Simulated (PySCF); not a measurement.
# Bicyclo[3.1.0]hex-2-ene (C6H8): NMR shifts, electronic excitations and K edges in gas and solvents

Aim: compute the NMR shifts, electronic excitations and K edges of Bicyclo[3.1.0]hex-2-ene (C6H8) (`C1=C[C@H]2C[C@H]2C1`), and see what a dielectric continuum does where one was used.

The runs use PySCF 2.14.0, with density-fitted response routines of our own; the level of theory stands in each step. All values are computed, except where a source is named. Atoms are numbered from 0 throughout.

**The experiment to reproduce.**

NIST CCCBDB Release 22 (SRD 101), experimental dipoles reports, for the gas: dipole moment 0.292 D.

The results are compared with them further down.

## Step 1: Starting geometry

14 atoms, charge 0, multiplicity 1; geometry from: GFN2-xTB. The atoms were then displaced at random by about 0.01 Å, so the start is not that level's minimum.

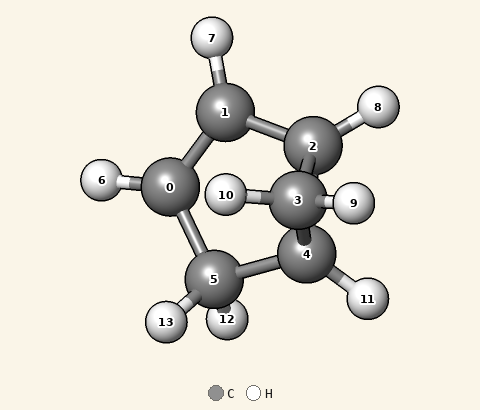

As it starts; carbon grey, hydrogen white, atoms numbered.

## Step 2: Relaxing the molecule at PBE0-D3(BJ)/def2-SVP

What the job is given:

```
{"job": {"xc": "PBE0", "basis": "def2-SVP", "d3": "d3bj", "grid": 1, "shake": 0.01, "kind": "geom"}, "charge": 0, "multiplicity": 1}
C     -1.418100    -0.362860     0.309070
C     -1.125830     0.903950    -0.022770
C      0.247720     0.991980    -0.534130
C      1.354120     0.592780     0.470910
C      0.790770    -0.427910    -0.504020
C     -0.334170    -1.304270     0.006780
H     -2.361120    -0.668930     0.730760
H     -1.738000     1.779350     0.063000
H      0.510720     1.714620    -1.277580
H      2.321430     0.957860     0.333690
H      1.021990     0.506900     1.520420
H      1.453750    -0.807620    -1.253370
H     -0.670140    -2.022420    -0.759030
H     -0.060300    -1.868500     0.908510
```

On the command line:

```
> OMP_NUM_THREADS=1 python probes_run.py task.json out
```

This one command runs all jobs of the session in turn.

What it wrote:

```text
step   0  E = -232.95994693  max force = 0.059218
step   1  E = -232.96242310  max force = 0.015837
step   2  E = -232.96506571  max force = 0.006385
step   3  E = -232.96547296  max force = 0.009069
step   4  E = -232.96615566  max force = 0.005034
step   5  E = -232.96627361  max force = 0.003102
step   6  E = -232.96643261  max force = 0.000864
step   7  E = -232.96647564  max force = 0.000448
step   8  E = -232.96649336  max force = 0.000427
step   9  E = -232.96649616  max force = 0.000190
optimisation converged
```

Wall time 53 s (1 thread of Arm Neoverse V1, shared host); peak memory 0.5 GiB.

Step by step:

| step | energy from step 0 (eV) | largest force component (eV/Å) |
| --- | --- | --- |
| 0 | 0.0000 | 3.0451 |
| 1 | -0.0674 | 0.8144 |
| 2 | -0.1393 | 0.3283 |
| 3 | -0.1504 | 0.4663 |
| 4 | -0.1689 | 0.2589 |
| 5 | -0.1722 | 0.1595 |
| 6 | -0.1765 | 0.0444 |
| 7 | -0.1777 | 0.0230 |
| 8 | -0.1781 | 0.0220 |
| 9 | -0.1782 | 0.0098 |

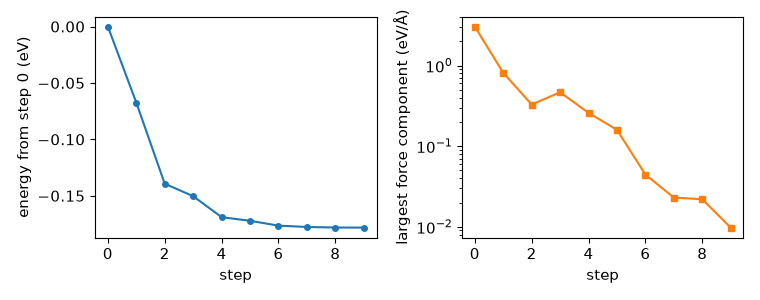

Energy and force, step by step.

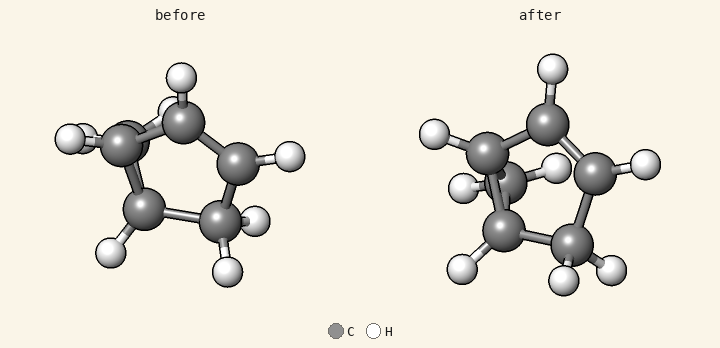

The geometry before (left) and after (right).

Distances of close pairs at the start and the end, largest changes first:

```
  bond  before (Å)  after (Å)  change (Å)
 C3–H9       1.043      1.094      +0.051
 C0–C5       1.467      1.507      +0.040
 C2–C3       1.547      1.508      -0.039
 C2–H8       1.070      1.094      +0.024
C4–H11       1.070      1.093      +0.023
 C3–C4       1.520      1.498      -0.022
 C1–H7       1.072      1.093      +0.021
 C1–C2       1.468      1.488      +0.020
```

The final coordinates are the input of the step that follows.

```
                         at the end point                value
  point group (found at 0.08 Å tolerance)                   C1
rotational constants (GHz, main isotopes)  6.353, 4.531, 3.220
                        dipole moment (D)                 0.27
```

## Step 3: Shielding tensors: PBE0/pcSseg-1 in acetone

What the job is given:

```
{"job": {"kind": "nmr", "xc": "PBE0", "basis": "pcSseg-1", "solvent": "acetone", "pop": true}, "charge": 0, "multiplicity": 1}
C     -1.515911    -0.157158     0.259435
C     -0.898096     1.020846     0.419655
C      0.484621     0.991279    -0.129409
C      1.410894     0.010298     0.544582
C      0.657231    -0.411047    -0.679240
C     -0.664181    -1.142835    -0.499019
H     -2.511073    -0.400423     0.639705
H     -1.324423     1.891954     0.922792
H      0.905547     1.872540    -0.622171
H      2.487053     0.169092     0.432844
H      1.103778    -0.385809     1.517912
H      1.229312    -0.576752    -1.595411
H     -1.121477    -1.394700    -1.472876
H     -0.547405    -2.098478     0.042381
```

Method: GIAO PBE0/pcSseg-1 NMR shielding, non-relativistic, IEF-PCM acetone.

What it wrote:

```text
coarse grid: 11480 points
cycle   1  E = -233.0219898442  dE =  9.209e-01  |g| = 3.363e-01  |ddm| = 3.320e+00
cycle   2  E = -233.0183168989  dE =  3.673e-03  |g| = 3.752e-01  |ddm| = 6.758e-01
cycle   3  E = -233.0547947761  dE = -3.648e-02  |g| = 3.173e-02  |ddm| = 3.796e-01
cycle   4  E = -233.0549541153  dE = -1.593e-04  |g| = 1.531e-02  |ddm| = 4.118e-02
cycle   5  E = -233.0550030785  dE = -4.896e-05  |g| = 5.809e-03  |ddm| = 1.636e-02
cycle   6  E = -233.0550108722  dE = -7.794e-06  |g| = 1.617e-03  |ddm| = 5.244e-03
final grid: 110224 points
cycle   7  E = -233.0913454609  dE = -3.188e-05  |g| = 7.665e-03  |ddm| = 3.634e-02
cycle   8  E = -233.0913377921  dE =  7.669e-06  |g| = 9.616e-03  |ddm| = 1.594e-02
cycle   9  E = -233.0913610073  dE = -2.322e-05  |g| = 7.587e-04  |ddm| = 8.526e-03
cycle  10  E = -233.0913611303  dE = -1.230e-07  |g| = 3.034e-04  |ddm| = 7.877e-04
cycle  11  E = -233.0913611528  dE = -2.252e-08  |g| = 6.255e-05  |ddm| = 3.002e-04
cycle  12  E = -233.0913611537  dE = -8.167e-10  |g| = 2.123e-05  |ddm| = 6.647e-05
converged SCF energy = -233.0913611537

GIAO shielding tensors (ppm)
atom      isotropic    diamagn.    paramagn.     s11        s22        s33       span
  0 C       47.111     254.574    -207.463    -65.926     59.109    148.151    214.076
  1 C       39.293     251.846    -212.553    -68.931     45.579    141.231    210.162
  2 C      158.717     251.197     -92.480    115.263    149.624    211.264     96.000
  3 C      166.501     251.664     -85.162    134.512    157.247    207.746     73.234
  4 C      168.093     250.758     -82.665    130.112    159.636    214.531     84.419
  5 C      145.548     245.130     -99.582    129.494    147.019    160.131     30.637
  6 H       25.610      29.997      -4.387     23.414     24.890     28.526      5.112
  7 H       24.970      30.196      -5.225     23.398     25.192     26.321      2.922
  8 H       29.388      30.831      -1.443     23.331     26.054     38.779     15.448
  9 H       30.357      30.027       0.330     24.940     26.365     39.765     14.824
 10 H       31.601      30.211       1.390     25.722     29.583     39.498     13.775
 11 H       29.701      30.820      -1.119     23.078     26.675     39.351     16.274
 12 H       28.576      28.570       0.007     23.908     26.028     35.794     11.886
 13 H       28.823      28.394       0.429     24.389     26.877     35.204     10.815
```

Wall time 13 s (1 thread of Arm Neoverse V1, shared host); peak memory 0.8 GiB.

The references, computed at this level on geometries of the same kind, shield at (ppm): 1H TMS 31.24, 13C TMS 185.4. Their shielding less the atom's gives the shift. The references are single molecules in the same continuum.

| atoms | environment | σ (ppm) | δ (ppm) |
| --- | --- | --- | --- |
| C1 | alkene CH | 39.3 | 146.1 |
| C0 | alkene CH | 47.1 | 138.3 |
| C5 | allylic sp3 CH2 | 145.5 | 39.9 |
| C2 | three-membered-ring carbon | 158.7 | 26.7 |
| C3 | three-membered-ring carbon | 166.5 | 18.9 |
| C4 | three-membered-ring carbon | 168.1 | 17.3 |
| H7 | hydrogen on an alkene CH | 24.97 | 6.27 |
| H6 | hydrogen on an alkene CH | 25.61 | 5.63 |
| H12 | hydrogen on an allylic sp3 CH2 | 28.58 | 2.66 |
| H13 | hydrogen on an allylic sp3 CH2 | 28.82 | 2.42 |
| H8 | hydrogen on a three-membered-ring carbon | 29.39 | 1.85 |
| H11 | hydrogen on a three-membered-ring carbon | 29.70 | 1.54 |
| H9 | hydrogen on a three-membered-ring carbon | 30.36 | 0.88 |
| H10 | hydrogen on a three-membered-ring carbon | 31.60 | -0.36 |

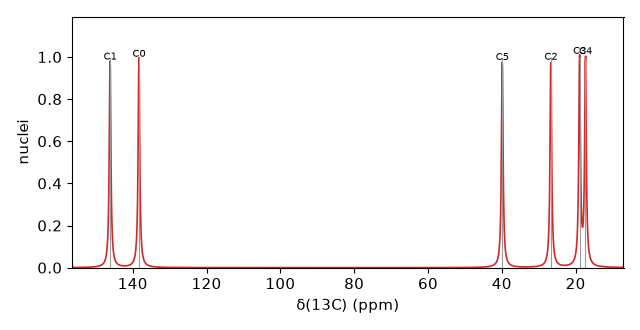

13C lines at the computed shifts, without couplings. Lines are broadened to a width of 0.52 ppm (Lorentzian).

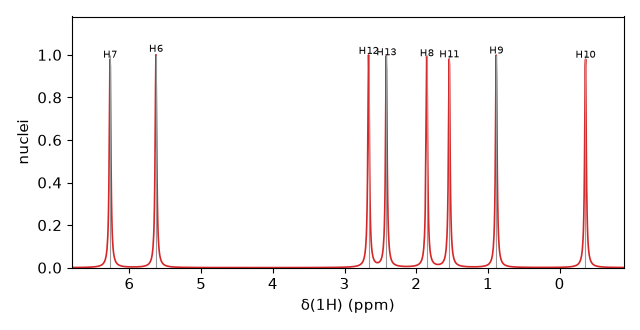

1H lines at the computed shifts, without couplings. Lines are broadened to a width of 0.03 ppm (Lorentzian).

The run also stored atomic charges by several schemes (e):

```
atoms  Mulliken    IAO  Hirshfeld  ESP fit
   C0     -0.22  -0.17      -0.06    -0.07
   C1     -0.07  -0.17      -0.06    -0.42
   C2     -0.23  -0.15      -0.05     0.10
   C3     -0.14  -0.29      -0.10    -0.50
   C4     -0.28  -0.14      -0.04    -0.04
   C5     -0.09  -0.27      -0.07    -0.21
```

ESP fit charges:

C0 -0.07; C1 -0.42; C2 0.10; C3 -0.50; C4 -0.04; C5 -0.21; H6 0.12; H7 0.21; H8 0.09; H9 0.17; H10 0.21; H11 0.11; H12 0.10; H13 0.12

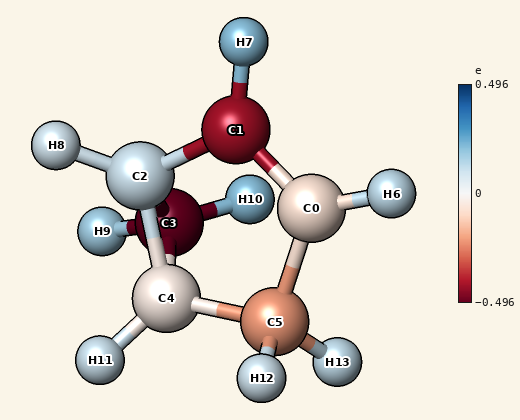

ESP fit charges, as colours on the atoms.

Mayer bond orders: C0–C1 1.85, C1–C2 1.02, C2–C3 0.92, C3–C4 0.94, C4–C5 1.01, C5–C0 1.02, C4–C2 0.93.

Ring of atoms C0, C1, C2, C4, C5: NICS(0) -5.9, NICS(1) -4.5, NICS(1)zz -3.8 ppm (means of both faces; NICS(1) differs between them: -6.4 and -2.5).

Ring of atoms C2, C3, C4: NICS(0) -42.8, NICS(1) -8.5, NICS(1)zz -22.2 ppm (means of both faces).

In rings of three or four atoms NICS is ruled by the nearby σ bonds, so it says little on aromaticity.

## Step 4: Shielding tensors: PBE0/pcSseg-1 in cyclohexane

Same as in step 3 but for these lines:

```diff
@@ -1,2 +1,2 @@
-{"job": {"kind": "nmr", "xc": "PBE0", "basis": "pcSseg-1", "solvent": "acetone", "pop": true}, "charge": 0, "multiplicity": 1}
+{"job": {"kind": "nmr", "xc": "PBE0", "basis": "pcSseg-1", "solvent": "cyclohexane", "pop": false}, "charge": 0, "multiplicity": 1}
 C     -1.515911    -0.157158     0.259435
```

With the program's defaults for keys left out, this is: GIAO PBE0/pcSseg-1 NMR shielding, non-relativistic, IEF-PCM cyclohexane.

What it wrote:

```text
coarse grid: 11480 points
cycle   1  E = -233.0191328477  dE =  9.236e-01  |g| = 3.422e-01  |ddm| = 3.321e+00
cycle   2  E = -233.0133589740  dE =  5.774e-03  |g| = 3.918e-01  |ddm| = 7.094e-01
cycle   3  E = -233.0530868003  dE = -3.973e-02  |g| = 3.333e-02  |ddm| = 4.055e-01
cycle   4  E = -233.0532533344  dE = -1.665e-04  |g| = 1.711e-02  |ddm| = 4.430e-02
cycle   5  E = -233.0533128046  dE = -5.947e-05  |g| = 7.043e-03  |ddm| = 1.901e-02
cycle   6  E = -233.0533243489  dE = -1.154e-05  |g| = 2.020e-03  |ddm| = 6.810e-03
cycle   7  E = -233.0533253486  dE = -9.997e-07  |g| = 2.292e-04  |ddm| = 1.708e-03
final grid: 110224 points
cycle   8  E = -233.0896848883  dE = -3.258e-05  |g| = 7.140e-03  |ddm| = 3.595e-02
cycle   9  E = -233.0896792505  dE =  5.638e-06  |g| = 8.737e-03  |ddm| = 1.566e-02
cycle  10  E = -233.0896986469  dE = -1.940e-05  |g| = 4.802e-04  |ddm| = 8.421e-03
cycle  11  E = -233.0896986874  dE = -4.051e-08  |g| = 2.476e-04  |ddm| = 6.078e-04
cycle  12  E = -233.0896987016  dE = -1.424e-08  |g| = 6.680e-05  |ddm| = 2.363e-04
cycle  13  E = -233.0896987026  dE = -9.514e-10  |g| = 2.617e-05  |ddm| = 7.377e-05
converged SCF energy = -233.0896987026

GIAO shielding tensors (ppm)
atom      isotropic    diamagn.    paramagn.     s11        s22        s33       span
  0 C       47.788     254.470    -206.682    -65.068     60.523    147.909    212.976
  1 C       39.237     251.601    -212.364    -69.056     46.065    140.702    209.757
  2 C      158.379     251.109     -92.731    115.176    149.419    210.540     95.364
  3 C      165.979     251.425     -85.445    134.268    156.810    206.859     72.591
  4 C      167.834     250.663     -82.829    130.177    159.295    214.028     83.851
  5 C      145.410     245.046     -99.636    129.467    146.768    159.996     30.529
  6 H       25.720      30.027      -4.308     23.533     25.004     28.622      5.089
  7 H       25.055      30.184      -5.129     23.498     25.285     26.383      2.885
  8 H       29.470      30.907      -1.437     23.426     26.208     38.775     15.348
  9 H       30.443      30.134       0.309     25.050     26.527     39.751     14.701
 10 H       31.574      30.192       1.383     25.706     29.603     39.414     13.708
 11 H       29.799      30.923      -1.124     23.184     26.848     39.366     16.182
 12 H       28.629      28.622       0.007     23.978     26.095     35.814     11.836
 13 H       28.883      28.472       0.411     24.494     26.937     35.218     10.724
```

It took 12 s on 1 thread of Arm Neoverse V1, shared host; peak memory 0.76 GiB.

Key values: δ C1 145.6, C0 137.0, C5 39.4, C2 26.4, H7 6.20, H6 5.54 ppm.

[end of part 1 of 2]
